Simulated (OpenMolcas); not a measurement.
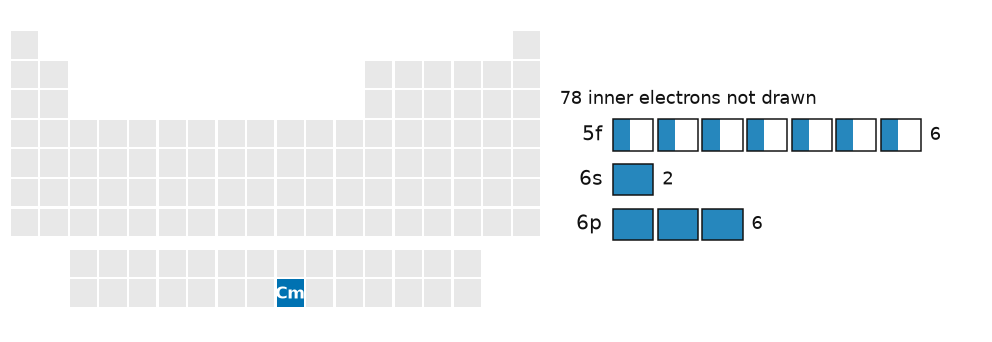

Left, the place of curium in the periodic table; right, the outer shells of the leading configuration of the lowest level: a box for each of the 2l + 1 orbitals, shaded by the share of the shell that is filled, with the electron count at the right.

**Cm⁴⁺: multiconfigurational calculation (part 1 of 2)**

- system: Cm⁴⁺.
- method: state-averaged CASSCF, active space 6 electrons in the shell 5f, basis ANO-RCC-VTZP, DKH2 scalar Hamiltonian, spin-orbit coupling by RASSI with atomic mean-field integrals (OpenMolcas)

**Input**
```
&GATEWAY
Coord
1

Cm 0.0 0.0 0.0
Basis=ANO-RCC-VTZP
Group=XYZ
NoMove
AngMom=0.0 0.0 0.0
AMFI
&SEWARD
&RASSCF
FileOrb=start.orb
Symmetry=1
Spin=7
nActEl=6 0 0
Inactive=21 22
Ras2=0 7
CIRoot=7 7 1
SDav=7
CIMx=300
Iter=120 100
PrWF=0.3
OrbListing=Nothing
MaxOrb=0
Atom
>>> COPY $Project.JobIph JOB001
&RASSCF
FileOrb=start.orb
Symmetry=1
Spin=5
nActEl=6 0 0
Inactive=21 22
Ras2=0 7
CIRoot=132 132 1
SDav=140
CIMx=300
Iter=120 100
PrWF=0.3
OrbListing=Nothing
MaxOrb=0
Atom
CIOnly
>>> COPY $Project.JobIph JOB002
&RASSCF
FileOrb=start.orb
Symmetry=1
Spin=3
nActEl=6 0 0
Inactive=21 22
Ras2=0 7
CIRoot=132 132 1
SDav=588
CIMx=300
Iter=120 100
PrWF=0.3
OrbListing=Nothing
MaxOrb=0
Atom
CIOnly
>>> COPY $Project.JobIph JOB003
&RASSI
NrOfJobIphs=2 7 77
1 2 3 4 5 6 7
1 2 3 4 5 6 7 8 9 10 11 12 13 14 15 16 17 18 19 20 21 22 23 24 25 26 27
28 29 30 31 32 33 34 35 36 37 38 39 40 41 42 43 44 45 46 47 48 49 50 51
52 53 54 55 56 57 58 59 60 61 62 63 64 65 66 67 68 69 70 71 72 73 74 75
76 77
IphNames
JOB001
JOB002
EJob
SpinOrbit
DIPRint=1.0
SOCoupling=1000.0
Subsets=2
MEES
Property=10
'ANGMOM' 1 'ANGMOM' 2 'ANGMOM' 3 'MLTPL  1' 1 'MLTPL  1' 2 'MLTPL  1' 3
'AMFI' 1 'AMFI' 2 'AMFI' 3 'MLTPL  2' 6
SOProperty=3
'ANGMOM' 1 'ANGMOM' 2 'ANGMOM' 3
```

The file start.orb holds starting orbitals from an earlier step. A driver script formed the levels outside the program, from RASSI's spin-orbit matrix and the active-space energies, averaged over the components of each term or state.

Hardware: 1 thread of Arm Neoverse V2, 24 GiB of memory available, shared host.

Run as:
```bash
OMP_NUM_THREADS=1 MOLCAS_MEM=2252 MOLCAS_PROJECT=a pymolcas a.inp > a.log  # once for each step of the input, in one work folder
```

**The program's output (extracts)**
```
--- SEWARD ---
Basis set label: CM.ANO-RCC...9S8P6D4F2G1H.

      Electronic valence basis set:
      ------------------
      Associated Effective Charge  96.000000 au
      Associated Actual Charge     96.000000 au
      Nuclear Model: Point charge

      Shell  nPrim  nBasis  Cartesian Spherical Contaminant
         s      26       9        X
         p      23       8        X
         d      17       6                 X
         f      13       4                 X
         g       5       2                 X
         h       3       1                 X
                  Relativistic Douglas-Kroll-Hess integrals:
                    - DKH order of Hamiltonian: 2
                    - DKH order of Properties : 0
                  Atomic mean-field integrals
--- RASSCF ---
Wave function specifications:
      -----------------------------

      Number of closed shell electrons          86
      Number of electrons in active shells       6
      Max number of holes in RAS1 space          0
      Max nr of electrons in RAS3 space          0
      Number of inactive orbitals               43
      Number of active orbitals                  7
      Number of secondary orbitals              70
      Spin quantum number                      3.0
      State symmetry                             1
Orbital specifications:
      -----------------------

      Symmetry species                           1   2
                                                ag  au
      Frozen orbitals                            0   0
      Inactive orbitals                         21  22
      Active orbitals                            0   7
      RAS1 orbitals                              0   0
      RAS2 orbitals                              0   7
      RAS3 orbitals                              0   0
      Secondary orbitals                        36  34
      Deleted orbitals                           0   0
      Number of basis functions                 57  63
      Number of CSFs                             7
      Number of root(s) required                 7
      Iter CI   SX   CI       RASSCF       Energy    max ROT     max BLB   max BLB  Level Ln srch  Step   QN
          iter iter root      energy       change     param      element    value   shift minimum  type update
 Nr of preliminary CI iterations:   1
      Total energies have been shifted. Add               -31000.00 au
        1   1    9    0  -188.28685166    0.00E+00   1.05E-01*  21  22 1  4.12E-01*  0.00   0.00    SX    NO
        2   1    9    0  -188.46010186   -1.73E-01*  5.70E-02   21  24 1 -1.85E-01*  0.00   0.00    SX    NO
        3   1    9    0  -188.48554570   -2.54E-02*  4.33E-02   21  24 1  1.14E-01*  0.00   0.00    SX    NO
        4   1    9    0  -188.49822941   -1.27E-02*  3.30E-02   21  24 1 -8.74E-02*  0.00   0.00    SX    NO
        5   1    9    0  -188.50403461   -5.81E-03*  1.32E-02   21  24 1  6.44E-02*  0.00   0.57    LS   YES
        6   1    8    0  -188.51207531   -8.04E-03*  1.76E-03   17  31 1 -3.86E-03*  0.00   1.08    QN   YES
        7   1    7    0  -188.51212730   -5.20E-05* -1.14E-04   25  48 2 -2.04E-04*  0.00   0.96    QN   YES
        8   1    6    0  -188.51212756   -2.64E-07* -1.04E-05   15  24 1  5.72E-05   0.00   0.91    QN   YES
        9   1    4    0  -188.51212757   -5.06E-09   8.53E-07   21  24 1 -4.99E-06   0.00   1.01    QN   YES
      Convergence after  9 iterations
       10   1    4    0  -188.51212757    2.55E-11   8.53E-07   21  24 1 -6.81E-07   0.00   1.01    QN   YES
      Natural orbitals and occupation numbers for root  1
      sym 2:   1.000000  -0.000000   1.000000   1.000000   1.000000   1.000000   1.000000
      Natural orbitals and occupation numbers for root  2
      sym 2:   1.000000   1.000000   1.000000   1.000000   1.000000   0.000000   1.000000
      Natural orbitals and occupation numbers for root  3
      sym 2:   0.000000   1.000000   1.000000   1.000000   1.000000   1.000000   1.000000
::    RASSCF root number  1 Total energy: -31188.51212757
::    RASSCF root number  2 Total energy: -31188.51212757
::    RASSCF root number  3 Total energy: -31188.51212757
::    RASSCF root number  4 Total energy: -31188.51212757
::    RASSCF root number  5 Total energy: -31188.51212757
::    RASSCF root number  6 Total energy: -31188.51212757
::    RASSCF root number  7 Total energy: -31188.51212757
--- RASSCF ---
Wave function specifications:
      -----------------------------

      Number of closed shell electrons          86
      Number of electrons in active shells       6
      Max number of holes in RAS1 space          0
      Max nr of electrons in RAS3 space          0
      Number of inactive orbitals               43
      Number of active orbitals                  7
      Number of secondary orbitals              70
      Spin quantum number                      2.0
      State symmetry                             1
Orbital specifications:
      -----------------------

      Symmetry species                           1   2
                                                ag  au
      Frozen orbitals                            0   0
      Inactive orbitals                         21  22
      Active orbitals                            0   7
      RAS1 orbitals                              0   0
      RAS2 orbitals                              0   7
      RAS3 orbitals                              0   0
      Secondary orbitals                        36  34
      Deleted orbitals                           0   0
      Number of basis functions                 57  63
      Number of CSFs                           140
      Number of root(s) required               132
      Iter CI   SX   CI       RASSCF       Energy    max ROT     max BLB   max BLB  Level Ln srch  Step   QN
          iter iter root      energy       change     param      element    value   shift minimum  type update
 Nr of preliminary CI iterations:   1
        1   1    0    0-31188.34283049    0.00E+00   0.00E+00   29  45 2 -1.11E-02*  0.00   0.00    SX    NO
      Natural orbitals and occupation numbers for root  1
      sym 2:   0.858336   0.789882   0.940543   0.939698   0.815419   0.787300   0.868822
      Natural orbitals and occupation numbers for root  2
      sym 2:   0.871438   0.938337   0.939367   0.815419   0.788591   0.786142   0.860705
      Natural orbitals and occupation numbers for root  3
      sym 2:   0.815419   0.939856   0.790042   0.940681   0.787443   0.858050   0.868509
::    RASSCF root number  1 Total energy: -31188.42009647
::    RASSCF root number  2 Total energy: -31188.42009647
::    RASSCF root number  3 Total energy: -31188.42009647
::    RASSCF root number  4 Total energy: -31188.42009647
::    RASSCF root number  5 Total energy: -31188.42009647
::    RASSCF root number  6 Total energy: -31188.40901771
::    RASSCF root number  7 Total energy: -31188.40901771
::    RASSCF root number  8 Total energy: -31188.40901771
::    RASSCF root number  9 Total energy: -31188.40901771
::    RASSCF root number 10 Total energy: -31188.40901771
::    RASSCF root number 11 Total energy: -31188.40901771
::    RASSCF root number 12 Total energy: -31188.40901771
::    RASSCF root number 13 Total energy: -31188.40901771
::    RASSCF root number 14 Total energy: -31188.40901771
::    RASSCF root number 15 Total energy: -31188.40901771
::    RASSCF root number 16 Total energy: -31188.40901771
::    RASSCF root number 17 Total energy: -31188.40901771
::    RASSCF root number 18 Total energy: -31188.40901771
::    RASSCF root number 19 Total energy: -31188.40901771
::    RASSCF root number 20 Total energy: -31188.40901771
::    RASSCF root number 21 Total energy: -31188.40901771
::    RASSCF root number 22 Total energy: -31188.40901771
::    RASSCF root number 23 Total energy: -31188.40368078
::    RASSCF root number 24 Total energy: -31188.40368078
::    RASSCF root number 25 Total energy: -31188.40368078
::    RASSCF root number 26 Total energy: -31188.40368078
::    RASSCF root number 27 Total energy: -31188.40368078
::    RASSCF root number 28 Total energy: -31188.40368078
::    RASSCF root number 29 Total energy: -31188.40368078
::    RASSCF root number 30 Total energy: -31188.40368078
--- RASSCF ---
Wave function specifications:
      -----------------------------

      Number of closed shell electrons          86
      Number of electrons in active shells       6
      Max number of holes in RAS1 space          0
      Max nr of electrons in RAS3 space          0
      Number of inactive orbitals               43
      Number of active orbitals                  7
      Number of secondary orbitals              70
      Spin quantum number                      1.0
      State symmetry                             1
Orbital specifications:
      -----------------------

      Symmetry species                           1   2
                                                ag  au
      Frozen orbitals                            0   0
      Inactive orbitals                         21  22
      Active orbitals                            0   7
      RAS1 orbitals                              0   0
      RAS2 orbitals                              0   7
      RAS3 orbitals                              0   0
      Secondary orbitals                        36  34
      Deleted orbitals                           0   0
      Number of basis functions                 57  63
      Number of CSFs                           588
      Number of root(s) required               132
      Iter CI   SX   CI       RASSCF       Energy    max ROT     max BLB   max BLB  Level Ln srch  Step   QN
          iter iter root      energy       change     param      element    value   shift minimum  type update
 Nr of preliminary CI iterations:   1
        1   1    0    0-31188.32993376    0.00E+00   0.00E+00   29  45 2 -1.26E-02*  0.00   0.00    SX    NO
      Natural orbitals and occupation numbers for root  1
      sym 2:   0.853029   0.854058   0.862285   0.862285   0.857143   0.857143   0.854058
      Natural orbitals and occupation numbers for root  2
      sym 2:   0.854058   0.862285   0.857143   0.862285   0.857143   0.854058   0.853029
      Natural orbitals and occupation numbers for root  3
      sym 2:   0.862285   0.857143   0.854058   0.853029   0.854058   0.857143   0.862285
::    RASSCF root number  1 Total energy: -31188.34317252
::    RASSCF root number  2 Total energy: -31188.34317252
::    RASSCF root number  3 Total energy: -31188.34317252
::    RASSCF root number  4 Total energy: -31188.34144552
::    RASSCF root number  5 Total energy: -31188.34144552
::    RASSCF root number  6 Total energy: -31188.34144552
::    RASSCF root number  7 Total energy: -31188.34144552
::    RASSCF root number  8 Total energy: -31188.34144552
::    RASSCF root number  9 Total energy: -31188.34144552
::    RASSCF root number 10 Total energy: -31188.34144552
::    RASSCF root number 11 Total energy: -31188.34144552
::    RASSCF root number 12 Total energy: -31188.34144552
::    RASSCF root number 13 Total energy: -31188.34144552
::    RASSCF root number 14 Total energy: -31188.34144552
::    RASSCF root number 15 Total energy: -31188.34144552
::    RASSCF root number 16 Total energy: -31188.34144552
::    RASSCF root number 17 Total energy: -31188.34144552
::    RASSCF root number 18 Total energy: -31188.34144552
::    RASSCF root number 19 Total energy: -31188.34144552
::    RASSCF root number 20 Total energy: -31188.34144552
::    RASSCF root number 21 Total energy: -31188.34144552
::    RASSCF root number 22 Total energy: -31188.34144552
::    RASSCF root number 23 Total energy: -31188.34144552
::    RASSCF root number 24 Total energy: -31188.34144552
::    RASSCF root number 25 Total energy: -31188.34144552
::    RASSCF root number 26 Total energy: -31188.34144552
::    RASSCF root number 27 Total energy: -31188.33749205
::    RASSCF root number 28 Total energy: -31188.33749205
::    RASSCF root number 29 Total energy: -31188.33749205
::    RASSCF root number 30 Total energy: -31188.33749205
```

(Continued in part 2.) Outcome of the run: converged.

Cost: the OpenMolcas run behind this took 55 s (wall time) on one thread of Arm Neoverse V2. The machine was shared, so the time is rough.
